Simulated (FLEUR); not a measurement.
# Magnetic state of Mn3ZnN from several starts

A self-consistent run ends on one state, which hangs on the start. Several orders of Mn3ZnN are started in FLEUR and their energies compared.

Method: Wu-Cohen GGA; all-electron FLAPW, Dirac cores, scalar-relativistic bands, in FLEUR MaX-R8.1.

## (1) Starting point

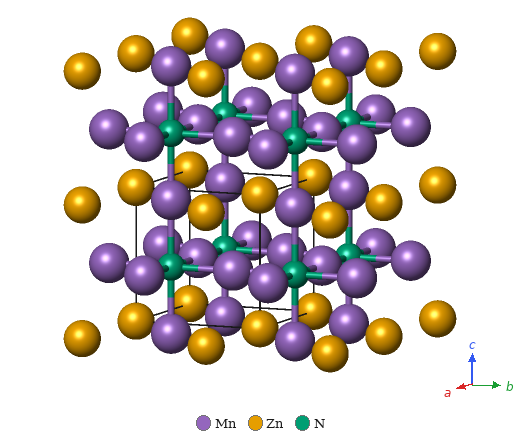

The starting structure, seen slightly off an axis (manganese purple, zinc orange, nitrogen teal). 2×2×2 cells are drawn. Some periodic images of atoms are drawn too.

Structure file:

```
Mn Zn N
1.0
     3.90200    0.00000    0.00000
     0.00000    3.90200    0.00000
     0.00000    0.00000    3.90200
Mn Zn N
3 1 1
Direct
  0.00000 0.50000 0.50000
  0.50000 0.00000 0.50000
  0.50000 0.50000 0.00000
  0.00000 0.00000 0.00000
  0.50000 0.50000 0.50000
```

## (2) Run 1 (ferro +++)

The parallel start comes first: it shows whether parallel moments hold.

inpgen writes inp.xml from crystal.txt; cutoffs, mixing, functional, smearing and local orbitals are then set in the file. The k list default-1 (kpts.xml, not shown) is a Γ-centred 8×8×8 mesh; where the ranks do not divide the number of points, some are split in two of half the weight.

File inp.xml:

```
<?xml version="1.0" encoding="UTF-8" standalone="no"?>
<fleurInput fleurInputVersion="0.39">
   <comment>
      Mn3ZnN
   </comment>
   <calculationSetup>
      <cutoffs Kmax="4.4" Gmax="13.2" GmaxXC="13.2" numbands="0"/>
      <scfLoop itmax="90" minDistance="0.00002" maxIterBroyd="15" imix="Anderson" alpha="0.02" precondParam="0.0" spinf="2.0" sdNocoIR="T"/>
      <coreElectrons ctail="T" frcor="F" kcrel="0" coretail_lmax="0"/>
      <xcFunctional name="wc" relativisticCorrections="F"/>
      <magnetism jspins="2"/>
      <soc l_soc="F" theta="0.0" phi="0.0" spav="F"/>
      <expertModes spex="0" secvar="F"/>
      <geometryOptimization l_f="F" forcealpha="1.0" forcemix="BFGS" epsdisp="0.00001" epsforce="0.00001"/>
      <ldaU l_linMix="F" mixParam="0.05" spinf="1.0"/>
   </calculationSetup>
   <cell>
      <bzIntegration valenceElectrons="62.0" mode="hist" fermiSmearingEnergy="0.00183747">
         <kPointListSelection listName="default-1"/>
         <xi:include xmlns:xi="http://www.w3.org/2001/XInclude" href="kpts.xml"> </xi:include>
      </bzIntegration>
      <xi:include xmlns:xi="http://www.w3.org/2001/XInclude" href="sym.xml"> </xi:include>
      <bulkLattice scale="1.0">
         <bravaisMatrix>
            <row-1>    7.3737113381891994     0.0000000000000000     0.0000000000000000</row-1>
            <row-2>    0.0000000000000000     7.3737113381891994     0.0000000000000000</row-2>
            <row-3>    0.0000000000000000     0.0000000000000000     7.3737113381891994</row-3>
         </bravaisMatrix>
      </bulkLattice>
   </cell>
   <atomSpecies>
      <species name="Manganese 3.500" element="Mn" atomicNumber="25">
         <mtSphere radius="2.3" gridPoints="761" logIncrement="0.016"/>
         <atomicCutoffs lmax="8" lnonsphr="6"/>
         <electronConfig flipSpins="F">
            <coreConfig>(1s1/2) (2s1/2) (2p1/2) (2p3/2)</coreConfig>
            <valenceConfig>(3s1/2) (3p1/2) (3p3/2) (4s1/2) (3d3/2) (3d5/2)</valenceConfig>
            <stateOccupation state="(3d3/2)" spinUp="1.25" spinDown="0.75"/>
            <stateOccupation state="(3d5/2)" spinUp="3.0" spinDown="0.0"/>
         </electronConfig>
         <energyParameters s="4" p="4" d="3" f="4"/>
         <lo type="SCLO" l="0" n="3" eDeriv="0"/>
         <lo type="SCLO" l="1" n="3" eDeriv="0"/>
      </species>
      <species name="Zinc (Zn)" element="Zn" atomicNumber="30">
         <mtSphere radius="2.79" gridPoints="923" logIncrement="0.014"/>
         <atomicCutoffs lmax="10" lnonsphr="8"/>
         <electronConfig flipSpins="F">
            <coreConfig>(1s1/2) (2s1/2) (2p1/2) (2p3/2) (3s1/2) (3p1/2) (3p3/2)</coreConfig>
            <valenceConfig>(4s1/2) (3d3/2) (3d5/2)</valenceConfig>
         </electronConfig>
         <energyParameters s="4" p="4" d="3" f="4"/>
      </species>
      <species name="Nitrogen (N)" element="N" atomicNumber="7">
         <mtSphere radius="1.3" gridPoints="431" logIncrement="0.024"/>
         <atomicCutoffs lmax="6" lnonsphr="4"/>
         <electronConfig flipSpins="F">
            <coreConfig>(1s1/2)</coreConfig>
            <valenceConfig>(2s1/2) (2p1/2) (2p3/2)</valenceConfig>
            <stateOccupation state="(2p1/2)" spinUp="0.500000" spinDown="0.500000"/>
            <stateOccupation state="(2p3/2)" spinUp="1.000000" spinDown="1.000000"/>
         </electronConfig>
         <energyParameters s="2" p="2" d="3" f="4"/>
      </species>
   </atomSpecies>
   <atomGroups>
      <atomGroup species="Manganese 3.500">
         <relPos label="                   1">.0000000000 1.000/2.000 1.000/2.000</relPos>
         <relPos label="                   2">1.000/2.000 .0000000000 1.000/2.000</relPos>
         <relPos label="                   3">1.000/2.000 1.000/2.000 .0000000000</relPos>
         <force calculate="T" relaxXYZ="TTT"/>
      </atomGroup>
      <atomGroup species="Zinc (Zn)">
         <relPos label="                   4">.0000000000 .0000000000 .0000000000</relPos>
         <force calculate="T" relaxXYZ="TTT"/>
      </atomGroup>
      <atomGroup species="Nitrogen (N)">
         <relPos label="                   5">1.000/2.000 1.000/2.000 1.000/2.000</relPos>
         <force calculate="T" relaxXYZ="TTT"/>
      </atomGroup>
   </atomGroups>
   <output dos="F" band="F" slice="F">
      <bandDOS minEnergy="-.5*Htr" maxEnergy="0.5*Htr" sigma="0.015" storeEVData="T"/>
      <plotting iplot="0" polar="F">
         <plot TwoD="T" vec1="  1.0  0.0  0.0" vec2="  0.0  1.0  0.0" vec3="  0.0  0.0  1.0" zero="  0.0  0.0  0.0" file="plot"/>
      </plotting>
      <moessbauerParams electricFieldGradient="F" isomerShift="F" coreHyperfine="F" valenceHyperfine="F"/>
   </output>
</fleurInput>
```

File crystal.txt:

```
Mn3ZnN
&input film=F cartesian=F /
3.90200000000  0.00000000000  0.00000000000
0.00000000000  3.90200000000  0.00000000000
0.00000000000  0.00000000000  3.90200000000
1.8897261246
1.0 1.0 1.0

5
25 0.00000000000  0.50000000000  0.50000000000 : 3.500
25 0.50000000000  0.00000000000  0.50000000000 : 3.500
25 0.50000000000  0.50000000000  0.00000000000 : 3.500
30 0.00000000000  0.00000000000  0.00000000000
7 0.50000000000  0.50000000000  0.50000000000

&kpt div1=8 div2=8 div3=8 gamma=T /
```

Started as:

```sh
> OMP_NUM_THREADS=1 inpgen -f crystal.txt > inpgen.log  # inp.xml is then edited as shown
> OMP_NUM_THREADS=1 mpirun -n 8 fleur_MPI > fleur.log
```

The program printed:

```text
Welcome to FLEUR        (www.flapw.de)
      MaX-Release 8.1          (www.max-centre.eu)

 ========== k-point set info ==========
 Selected k-point list: default-1
 k-point list type: mesh
 0 x 0 x 0
 Number of k points: 40

 ------------Calculation Setup---------------------------
 Number of MPI-tasks      :            8
 Number of PE/node        :            8
 Number of OMP-threads    :            1
 k-points in parallel     :            8
 pe's per k-point         :            1
 No of k-point loops      :            5
 Eigenvalue solver        :       lapack
 Number of basis functions:          622
 Approximate size of matrices (H+S) per k-point:         0.006 GB
 --------------------------------------------------------
 Iteration:     1   Distance:      24.57970291 me/bohr^3
 Iteration:     2   Distance:      22.36809839 me/bohr^3
 Iteration:     3   Distance:      11.60834536 me/bohr^3
 Iteration:     4   Distance:      10.03006545 me/bohr^3
 Iteration:     5   Distance:       8.38936512 me/bohr^3
 Iteration:     6   Distance:       7.93902841 me/bohr^3
 Iteration:     7   Distance:       4.06532523 me/bohr^3
 Iteration:     8   Distance:       4.05214426 me/bohr^3
 Iteration:     9   Distance:       4.04683722 me/bohr^3
 Iteration:    10   Distance:       3.10262140 me/bohr^3
[... 31 iterations left out ...]
 Iteration:    42   Distance:       0.00025159 me/bohr^3
 Iteration:    43   Distance:       0.00014395 me/bohr^3
 Iteration:    44   Distance:       0.00014338 me/bohr^3
 Iteration:    45   Distance:       0.00013767 me/bohr^3
 Iteration:    46   Distance:       0.00007840 me/bohr^3
 Iteration:    47   Distance:       0.00006375 me/bohr^3
 Iteration:    48   Distance:       0.00005893 me/bohr^3
 Iteration:    49   Distance:       0.00004744 me/bohr^3
 Iteration:    50   Distance:       0.00002442 me/bohr^3
 Iteration:    51   Distance:       0.00001898 me/bohr^3

 ********************************************************************
 Run finished successfully
 Stop message:
   all done
 ********************************************************************

--- out.xml (last complete iteration) ---
<iteration numberForCurrentRun="   51" overallNumber="   51">
         [... left out ...]
         <bandgap value="0.0006665862" units="eV"/>
         <sumValenceSingleParticleEnergies value="-29.4391106977" units="Htr"/>
         <FermiEnergy value="0.4250971099" units="Htr"/>
         <valenceDensity>
            <mtCharges spin="1">
               <mtCharge atomType="1" total="8.0259149" s="1.1430027" p="3.1684997" d="3.6839773" f="0.0225352"/>
               <mtCharge atomType="2" total="5.9104536" s="0.4290790" p="0.4274054" d="5.0079884" f="0.0310691"/>
               <mtCharge atomType="3" total="1.4104218" s="0.4797079" p="0.9209662" d="0.0087718" f="0.0008601"/>
            </mtCharges>
            <mtCharges spin="2">
               <mtCharge atomType="1" total="5.7702743" s="1.1369207" p="3.1655650" d="1.4379221" f="0.0217712"/>
               <mtCharge atomType="2" total="6.0375886" s="0.4858146" p="0.5555053" d="4.9706301" f="0.0190234"/>
               <mtCharge atomType="3" total="1.5096622" s="0.4893556" p="1.0131294" d="0.0066397" f="0.0004896"/>
            </mtCharges>
            <spinDependentCharge spin="1" total="34.2984119" interstitial="2.8997918" mtSpheres="31.3986201"/>
            <spinDependentCharge spin="2" total="27.7015881" interstitial="2.8435144" mtSpheres="24.8580737"/>
            <totalCharge value="62.0000000000"/>
         </valenceDensity>
         [... left out ...]
         <allElectronCharges>
            <spinDependentCharge spin="1" total="59.2984119" interstitial="2.8999225" mtSpheres="56.3984894"/>
            <spinDependentCharge spin="2" total="52.7015881" interstitial="2.8436479" mtSpheres="49.8579402"/>
            <totalCharge value="111.9999999811"/>
         </allElectronCharges>
         <magneticMomentsInMTSpheres units="muBohr">
            <globalMagMoment atomType="1" vec="0.00000   0.00000   2.25564"/>
            <localMagMoment atomType="1" vec="0.00000   0.00000   2.25564"/>
            <globalMagMoment atomType="2" vec="0.00000   0.00000  -0.12713"/>
            <localMagMoment atomType="2" vec="0.00000   0.00000  -0.12713"/>
            <globalMagMoment atomType="3" vec="0.00000   0.00000  -0.09924"/>
            <localMagMoment atomType="3" vec="0.00000   0.00000  -0.09924"/>
         </magneticMomentsInMTSpheres>
         <moessbauerParams unitsHFF="kG" unitsIS="e/bohr^3" unitsEFG="Htr/bohr^2">
         </moessbauerParams>
         <totalEnergy value="    -5325.2056570756" units="Htr">
            <sumOfEigenvalues value="    -3058.1841749077">
               <coreElectrons value="-3028.7450642101"/>
               <valenceElectrons value="-29.4391106977"/>
            </sumOfEigenvalues>
            <densityCoulombPotentialIntegral value="-8154.5893344278"/>
            <densityEffectivePotentialIntegral value="-8459.6372578956"/>
            <chargeDenXCDenIntegral value="-233.7691742399"/>
            <FockExchangeEnergyValence value="0.0000000000"/>
            <FockExchangeEnergyCore value="0.0000000000"/>
            <atomTypeDependentContributions atomType="1">
               <electronNucleiInteractionDifferentMTs value="4141.7079825808"/>
               <MadelungTerm value="-33.3481650396"/>
            </atomTypeDependentContributions>
            <atomTypeDependentContributions atomType="2">
               <electronNucleiInteractionDifferentMTs value="2167.1821325595"/>
               <MadelungTerm value="-7.2341019066"/>
            </atomTypeDependentContributions>
            <atomTypeDependentContributions atomType="3">
               <electronNucleiInteractionDifferentMTs value="60.4249873647"/>
               <MadelungTerm value="-5.6975291585"/>
            </atomTypeDependentContributions>
            <tkbTimesEntropy value="0.0019771379"/>
            <freeEnergy value="-5325.2076342135"/>
            <extrapolationTo0K value="-5325.2066456445"/>
         </totalEnergy>
         <densityConvergence units="me/bohr^3">
            <chargeDensity spin="1" distance="0.0000076123"/>
            <chargeDensity spin="2" distance="0.0000152305"/>
            <overallChargeDensity distance="0.0000189843"/>
            <spinDensity distance="0.0000148131"/>
         </densityConvergence>
      </iteration>
```

Run time: 93 s. Hardware: 8 MPI ranks of Arm Neoverse V2, shared host; peak memory 0.61 GiB; 12 min of CPU time.

Spin moment in the muffin-tin sphere by atom:

| atom | spin moment in the muffin-tin sphere (μB) |
| --- | --- |
| Mn1 | 2.26 |
| Mn2 | 2.26 |
| Mn3 | 2.26 |
| Zn4 | -0.13 |
| N5 | -0.10 |

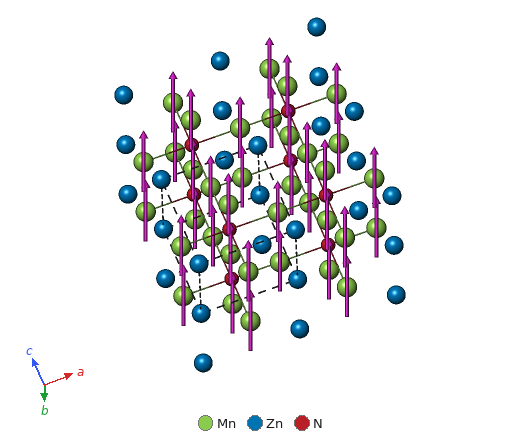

Spin moment in the muffin-tin sphere as arrows, the longest 2.26 μB. Up and down stand for the sign. Arrows give size and sign along the axis of quantisation, drawn up and down the page. 2×2×2 cells are drawn. Some periodic images of atoms are drawn too.

Read from the output:

```
free energy                                                       : -144906.2818 eV
program's band gap on this mesh (in a metal only a level spacing) : 6.67e-4 eV
magnetization                                                     : 6.597 μB
final state                                                       : ferromagnetic, with opposed induced moments
```

After 51 cycles the largest moment stands at 2.26 μB.

(Continued in part 2 of 3.)

[Logs and program files are shortened in this print: banners, set-up blocks, solver, clock and traceback lines can be left out without a mark of their own.]

[Logs are printed without paths, hosts, clocks, repeated set-up lines and the standing remarks that a program may print on its own settings, such as how far it seeks lower states.]

[Hosts, paths, dates, database ids (printed as entryN), source tags and the programs' standing remarks are cut or masked in the printed files.]

[Where a cell is said to come from a database of computed structures, the database is the Materials Project.]
